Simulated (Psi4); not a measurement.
# HF/3-21G run of C4H6 (1-butyne)

What is the energy change on altering one bond length of C4H6 (1-butyne) at HF/3-21G? 

The calculation is run with Psi4 1.11.

1 further run of the same task is left out (set aside as unsound or not needed).

**What was measured.**

From NIST CCCBDB, for the gas: dipole moment 0.78 D.

The results are compared with them further down.

## (1) The structure to begin with

C4H6 has 10 atoms, charge 0, and is taken as a singlet. As SMILES, `C#CCC`. Geometry: relaxed at PBE0-D4/def2-TZVP.

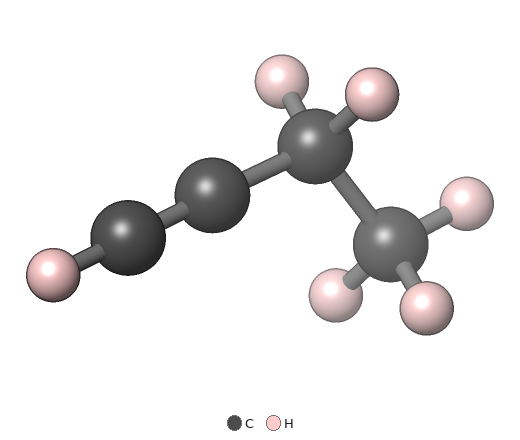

The structure, seen from a chosen angle (carbon dark grey, hydrogen pink).

## (2) A single-point energy at HF/3-21G

File c4h6.inp:

```
memory 2200 mb

molecule {
  0 1
  C     -0.710750     1.680210    -1.381330
  C     -0.058400     0.889370    -0.756470
  C      0.705410    -0.079680     0.011620
  C     -0.176980    -0.989860     0.861700
  H     -1.283760     2.383410    -1.937480
  H      1.308110    -0.680710    -0.677310
  H      1.415170     0.455960     0.650710
  H      0.435830    -1.700320     1.420050
  H     -0.763300    -0.406590     1.573470
  H     -0.871330    -1.551790     0.235040
  symmetry c1
}

set {
  basis         3-21G
  reference     rhf
  puream        true
  e_convergence 1e-09
  d_convergence 1e-08
  scf_type      pk
}

e_tot, wfn = energy("scf", return_wfn=True)
oeprop(wfn, "MULLIKEN_CHARGES", "MAYER_INDICES", "DIPOLE")
```

Run with:

```
$ psi4 c4h6.inp c4h6.out -n 1
```

c4h6.out:

```text
[...]
  Running in c1 symmetry.
[...]
  Nuclear repulsion =  103.209979251937085
[...]
  Multiplicity = 1
[...]
  Nalpha       = 15
  Nbeta        = 15
[...]
    Number of basis functions: 48
[...]
   @RHF iter   1:  -153.99014305290916   -9.32116e-01   5.81067e-03 ADIIS/DIIS
[...]
   @RHF iter  12:  -154.04370737724147   -1.30740e-12   2.53309e-09 DIIS
[...]
    Orbital Energies [Eh]
    ---------------------
    Doubly Occupied:
       1A    -11.193115     2A    -11.176657     3A    -11.166471
       4A    -11.162986     5A     -1.081521     6A     -0.997528
       7A     -0.875656     8A     -0.709931     9A     -0.643077
      10A     -0.629094    11A     -0.552583    12A     -0.520317
      13A     -0.509140    14A     -0.381489    15A     -0.380154
[...]
  @RHF Final Energy:  -154.04370737724147
   => Energetics <=
    Nuclear Repulsion Energy =            103.2099792519370851
    One-Electron Energy =                -410.5479344575580853
    Two-Electron Energy =                 153.2942478283795538
    Total Energy =                       -154.0437073772414749
[...]
 Multipole Moments:
 ------------------------------------------------------------------------------------
     Multipole            Electronic (a.u.)      Nuclear  (a.u.)        Total (a.u.)
 ------------------------------------------------------------------------------------
 L = 1.  Multiply by 2.5417464519 to convert [e a0] to [Debye]
 Dipole X            :         -0.4001710            0.5010480            0.1008770
 Dipole Y            :          2.9262117           -3.1222669           -0.1960553
 Dipole Z            :         -2.4724167            2.6319592            0.1595425
 Magnitude           :                                                    0.2721538
[...]
  Mulliken Charges: (a.u.)
   Center  Symbol    Alpha    Beta     Spin     Total
       1     C     3.20652  3.20652  0.00000 -0.41305
       2     C     3.00438  3.00438  0.00000 -0.00877
       3     C     3.24036  3.24036  0.00000 -0.48072
       4     C     3.28159  3.28159  0.00000 -0.56318
       5     H     0.33337  0.33337  0.00000  0.33327
       6     H     0.37520  0.37520  0.00000  0.24960
       7     H     0.37520  0.37520  0.00000  0.24959
       8     H     0.39866  0.39866  0.00000  0.20268
       9     H     0.39236  0.39236  0.00000  0.21529
      10     H     0.39235  0.39235  0.00000  0.21529
[...]
```

Run time: 2.2 s. Hardware: 1 thread of Intel Xeon Platinum 8259CL at 2.50GHz (Skylake/Cascade Lake), shared host; peak memory 0.19 GiB.

## (3) The distorted shape, same level

File input.json:

```json
{
  "schema_name": "qcschema_input",
  "schema_version": 1,
  "molecule": {
    "schema_name": "qcschema_molecule",
    "schema_version": 2,
    "symbols": ["C", "C", "C", "C", "H", "H", "H", "H", "H", "H"],
    "geometry": [-2.26960643, 4.24925328, -3.45448361, -1.03684359, 2.75478227, -2.27366934, 0.40654812, 0.92354317, -0.8221896, -1.26092732, -0.79644775, 0.78422878, -3.3524384, 5.57810869, -4.50545479, 1.54548605, -0.21223892, -2.12407862, 1.74780013, 1.93575607, 0.38551547, 0.82359934, -3.21313912, 2.68350558, -2.36891154, 0.3057728, 2.12927915, -2.57305865, -1.85834155, -0.39998699],
    "molecular_charge": 0,
    "molecular_multiplicity": 1,
    "fix_symmetry": "c1"
  },
  "driver": "energy",
  "model": {
    "method": "hf",
    "basis": "3-21G"
  },
  "keywords": {
    "puream": true,
    "e_convergence": 1e-09,
    "d_convergence": 1e-08,
    "scf_type": "pk",
    "scf_properties": ["MAYER_INDICES", "WIBERG_LOWDIN_INDICES", "QUADRUPOLE"]
  }
}
```

Run with:

```
$ psi4 --qcschema input.json -n 1 --memory 2200MB
```

stdout:

```text
[...]
  Running in c1 symmetry.
[...]
  Nuclear repulsion =  101.001368576224081
[...]
  Multiplicity = 1
[...]
  Nalpha       = 15
  Nbeta        = 15
[...]
    Number of basis functions: 48
[...]
   @RHF iter   1:  -153.82453455777653   -1.12214e+00   6.03026e-03 DIIS/ADIIS
[...]
   @RHF iter  13:  -153.89852881774226   -3.97904e-13   2.62523e-09 DIIS
[...]
    Orbital Energies [Eh]
    ---------------------
    Doubly Occupied:
       1A    -11.239394     2A    -11.206058     3A    -11.189154
       4A    -11.176198     5A     -1.091308     6A     -1.002943
       7A     -0.864737     8A     -0.720438     9A     -0.644129
      10A     -0.640111    11A     -0.559986    12A     -0.526474
      13A     -0.402777    14A     -0.391127    15A     -0.367666
[...]
  @RHF Final Energy:  -153.89852881774226
   => Energetics <=
    Nuclear Repulsion Energy =            101.0013685762240812
    One-Electron Energy =                -405.7548009429243621
    Two-Electron Energy =                 150.8549035489580206
    Total Energy =                       -153.8985288177422603
[...]
 Multipole Moments:
 ------------------------------------------------------------------------------------
     Multipole            Electronic (a.u.)      Nuclear  (a.u.)        Total (a.u.)
 ------------------------------------------------------------------------------------
 L = 1.  Multiply by 2.5417464519 to convert [e a0] to [Debye]
 Dipole X            :         -1.0785494            0.9092415           -0.1693079
 Dipole Y            :          3.8135637           -3.5955051            0.2180586
 Dipole Z            :         -3.1768927            3.0038771           -0.1730156
 Magnitude           :                                                    0.3258053
 L = 2.  Multiply by 1.3450342976 to convert [e a0^2] to [Debye ang]
 Quadrupole XX       :        -67.6972831           49.1991768          -18.4981062
 Quadrupole XY       :         36.2558532          -37.0398755           -0.7840223
[...]
```

The result, in JSON:

```text
{
 "driver": "energy",
 "model": {
  "method": "hf",
  "basis": "3-21G"
 },
 "success": true,
 "return_result": -153.89852881774226,
 "properties": {
  "calcinfo_nbasis": 48,
  "calcinfo_nmo": 48,
  "calcinfo_nalpha": 15,
  "calcinfo_nbeta": 15,
  "calcinfo_natom": 10,
  "nuclear_repulsion_energy": 101.00136857622408,
  "return_energy": -153.89852881774226,
  "scf_one_electron_energy": -405.75480094292436,
  "scf_two_electron_energy": 150.85490354895802,
  "scf_dipole_moment": [-0.16930788442079225, 0.2180585972357023, -0.1730156284737232],
  "scf_total_energy": -153.89852881774226,
  "scf_iterations": 13
 }
}
```

Wall time 2.2 s (1 thread of Intel Xeon Platinum 8259CL at 2.50GHz (Skylake/Cascade Lake), shared host); peak memory 0.19 GiB.

## (4) Summary of results

Level: HF/3-21G.

```
                                                         quantity          value
                                        first shape: total energy  -154.04371 Eh
                                       first shape: dipole moment         0.69 D
                                         first shape: HOMO energy      -10.34 eV
                                         first shape: LUMO energy        6.05 eV
                                       first shape: HOMO–LUMO gap       16.39 eV
                                    distorted shape: total energy  -153.89853 Eh
                                   distorted shape: dipole moment         0.83 D
                                     distorted shape: HOMO energy      -10.00 eV
                                     distorted shape: LUMO energy        2.59 eV
                                   distorted shape: HOMO–LUMO gap       12.59 eV
energy change with the C4–H8 bond stretched from 1.092 to 1.965 Å       3.951 eV
```

What this shows: With the C4–H8 bond stretched from 1.092 to 1.965 Å the energy rises by 3.95 eV (381 kJ/mol). The first shape isn't relaxed at this level, so the change isn't measured from a minimum. A restricted reference can't describe the breaking bond well at this length. Mulliken charges (first shape) run from -0.56 on C4 to +0.33 on H5; they depend strongly on the basis. Experiment gives 0.78 D for the dipole moment (NIST CCCBDB), so the computed value is 0.09 D (11 %) too low.
